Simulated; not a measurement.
# ZnAs2 (P2_1/c): the gap up the ladder of methods, part 2 of 2

Which level of theory is worth its cost for the gap of ZnAs2 (P2_1/c)?

Density functionals, hybrids and G0W0, plane waves, PAW. Known limits of the many-body steps: not at the basis limit; no spin-orbit coupling; coarse k mesh.

So far. Step 6 (G0W0@r2SCAN, 2×2×2 mesh, 5321 empty bands, screening to …): The gap on the mesh goes from 0.49 eV to 0.86 eV, a correction of +0.37 eV. The program marks an edge row as in doubt. Between the two edge states, bare exchange in place of the xc potential would open the gap by 5.25 eV, and correlation takes back 4.88 eV.

In doubt: masses and optical values from hybrid runs of this build are listed as unsure (steps 7, 8), which bears on the screening that GW takes from such a start.

### Step 8. G0W0@PBE0, 2×2×2 mesh, 1464 empty bands, screening to 110 eV, hard PAW files

This step: G0W0 on PBE0, plane waves, PAW.

File input.yaml:

```yaml
crystal:
  lattice:
    - [9.287, 0.0, 0.0]
    - [0.0, 7.691, 0.0]
    - [-1.7036414537, 0.0, 7.8267302111]
  atoms:
    - { symbol: Zn, position: [0.3925, 0.0963, 0.2207] }
    - { symbol: Zn, position: [0.6075, 0.5963, 0.2793] }
    - { symbol: Zn, position: [0.6075, 0.9037, 0.7793] }
    - { symbol: Zn, position: [0.3925, 0.4037, 0.7207] }
    - { symbol: Zn, position: [0.0809, 0.7479, 0.3957] }
    - { symbol: Zn, position: [0.9191, 0.2479, 0.1043] }
    - { symbol: Zn, position: [0.9191, 0.2521, 0.6043] }
    - { symbol: Zn, position: [0.0809, 0.7521, 0.8957] }
    - { symbol: As, position: [0.2414, 0.4918, 0.4368] }
    - { symbol: As, position: [0.7586, 0.9918, 0.0632] }
    - { symbol: As, position: [0.7586, 0.5082, 0.5632] }
    - { symbol: As, position: [0.2414, 0.0082, 0.9368] }
    - { symbol: As, position: [0.3803, 0.4224, 0.2226] }
    - { symbol: As, position: [0.6197, 0.9224, 0.2774] }
    - { symbol: As, position: [0.6197, 0.5776, 0.7774] }
    - { symbol: As, position: [0.3803, 0.0776, 0.7226] }
    - { symbol: As, position: [0.0691, 0.2532, 0.3919] }
    - { symbol: As, position: [0.9309, 0.7532, 0.1081] }
    - { symbol: As, position: [0.9309, 0.7468, 0.6081] }
    - { symbol: As, position: [0.0691, 0.2468, 0.8919] }
    - { symbol: As, position: [0.2401, 0.013, 0.4345] }
    - { symbol: As, position: [0.7599, 0.513, 0.0655] }
    - { symbol: As, position: [0.7599, 0.987, 0.5655] }
    - { symbol: As, position: [0.2401, 0.487, 0.9345] }
kpoints:
  mp_grid: { grid: [2, 2, 2] }
hamiltonian:
  xc: pbe0
  pseudopotentials: { kind: paw, source: dft }
scf:
  occupations: { method: fixed }
gw:
  n_empty_bands: 1464
  ecut_chi: 110.0
  qp_bands: [v4, c4]
  qp_kpoints: band_edges
  screening: { model: contour_deformation }
```

Started as:

```bash
$ dft run input.yaml --threads 32 --pin off --max-ram 129024MiB --backend cuda --events-out ev --progress --plain --runs-dir out --devices 1 --max-vram 157GiB  # rebuilt from the run's record
```

Numbers of over 12 decimals in the logs are rounded to 6 here.

Log:

```text
GPUs: using 1 of 1 available (devices: 1).
[...]
Crystal: 24 atoms, lattice volume = 559.035 Å³
Basis set: ecut = 660 eV, 21525 PW (Γ)
Bands: 240, of which v1, the nominal top of the filled ones, is band 200 counted from 1 (199 counted from 0)
Symmetry: 4 space group operations
[...]
k-points: 8
[...]
1   201     10.4785    -9.1587    -3.5813   -12.4966  0.8051    10.2357    10.2350  root
     1   202     10.4785    -9.1587    -3.5813   -12.4966  0.8051    10.2357    10.2350  root
     1   203     10.8736    -8.5756    -3.5900   -11.8707  0.8030    10.5797    10.5786  root
[...]
7   201     10.8309    -8.8601    -3.5734   -12.1646  0.8019    10.5630    10.5621  root
     7   202     10.8309    -8.8601    -3.5734   -12.1646  0.8019    10.5630    10.5621  root
     7   203     10.9157    -8.4464    -3.5797   -11.7284  0.8046    10.6191    10.6180  root
     7   204     10.9157    -8.4464    -3.5797   -11.7284  0.8046    10.6191    10.6180  root
```

The job ended after 6.4 min (1 × NVIDIA GB200 with 32 threads of Arm Neoverse V2, shared host; peak memory 13 GiB; 27 min of CPU time).

This step gave:

| Quantity | Value |
| --- | --- |
| bands summed | 1664 |
| RPA ε∞ on this mesh (eigenvalues) | 8.181, 8.316, 10.93 |
| plane waves in the screening matrix | 1481 |
| G0W0 gap on the mesh | 1.276 eV |
| k of the valence top | 0, 0, 0 |
| k of the conduction bottom | 0, 0, 0 |
| starting gap on the mesh | 1.585 eV |
| least direct G0W0 gap on the computed points | 1.276 eV |

Against the run with 2×2×2 mesh, 1464 empty bands, screening to 110 eV, hard PAW files on HSE06, the gap moves by +0.18 eV, while the start moved by +0.65 eV.

### Step 9. Gap and cost by level

Times are wall times on 1 × NVIDIA GB200 with 32 threads of Arm Neoverse V2, shared host, good to a factor of about two. G0W0 rows are gaps on the mesh, lowered by the amount that the mesh misses the start's edges, a rough step that assumes the same correction there, and left as they are where G0W0 moved an edge; those marked * are gaps on the mesh alone. Each GW time includes its own self-consistent start, and the row with a band path holds that path's cost.

```tsv
level	mesh	empty bands, cutoff	gap (eV)	least direct gap (eV)	time
r2SCAN	4×4×4	-	0.50	0.50	5.2 s
r2SCAN+SOC	4×4×4	-	0.48	0.48	13 s
HSE06	2×2×2	-	0.93	0.93	20 s
HSE06+SOC	2×2×2	-	0.91	0.91	98 s
G0W0@r2SCAN	2×2×2	5321, 260 eV	0.86	-	11 min
G0W0@HSE06	2×2×2	1464, 110 eV	1.10	-	6.4 min
G0W0@PBE0*	2×2×2	1464, 110 eV	1.28	-	6.4 min
```

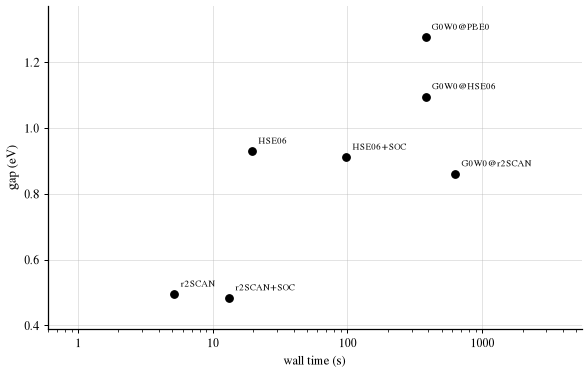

Gap against wall time for each level.

### Step 10. Results

```yaml
r2scan: 0.50 eV
r2scan_soc: 0.48 eV
hse06: 0.93 eV
hse06_soc: 0.91 eV
g0w0_r2scan: 0.86 eV (5521 bands)
g0w0_hse06: 1.10 eV (1664 bands)
g0w0_pbe0: 1.28 eV (1664 bands, on the mesh alone)
how_g0w0_is_read: gap on the mesh, lowered by the amount that the mesh misses the start's edges, a rough step that assumes the same correction there
known_limits: not at the basis limit; no spin-orbit coupling; coarse k mesh
```

In words: The lowest rung within 0.25 eV of G0W0@r2SCAN is HSE06 (0.93 eV), though that yardstick moves with the start of G0W0. Of the functionals, HSE06 lies nearest G0W0@r2SCAN (+0.07 eV), at 0.031 times its time. The G0W0 values span 0.41 eV over their starting points, which themselves span 1.09 eV; the highest and lowest are at different counts of bands, so the spread is not like for like. Spin-orbit coupling changes the r2SCAN gap by −0.01 eV; only rows marked SOC hold it. The G0W0 rows differ in bands and cutoff, so their differences hold a basis part of either sign. Against experiment, by G0W0@r2SCAN: the direct gap of 0.86 eV lies −0.19 eV from the measured 1.052 eV (electronic, quoted 2001); the direct gap of 0.86 eV lies −0.18 eV from the measured 1.0384 eV (exciton, quoted 2005). An exciton line or allowed optical edge lies below the quasiparticle gap by the binding energy; a forbidden edge can push the onset above it. The calculation has static nuclei and no excitons; a measured gap holds zero-point and thermal motion, which mostly lowers it. Bands and cutoff are finite, so the gap is not at the basis limit. The miss can reach some tenths of an eV and take either sign; the mesh is an error of its own. The 2×2×2 mesh is coarse for this cell (its supercell is 15 Å along the shortest edge). The RPA ε∞ on it, from the r2SCAN start, is 12.86, 14.10 and 35.46; such meshes misread the long-range screening, most where the gap is narrow. The program warns that the mesh is coarse for exact exchange, which bears on the hybrid start's gap. The program marks a band-edge row as in doubt, so the gap is less sure than its digits.

[Paths, hosts, dates, memory and timing lines, banners, echoed tables and standing remarks are left out of the program output.]

[Logs are printed without paths, hosts, clocks, repeated set-up lines and the standing remarks that a program may print on its own settings, such as how far it seeks lower states.]

[Runs of the session that timed out or met a known fault of the program may be left out.]

[Cells called generated may have been cut or substituted from an entry of the Crystallography Open Database or the Materials Project.]

[Hosts, paths, dates, database ids (printed as entryN), source tags and the programs' standing remarks are cut or masked in the printed files.]
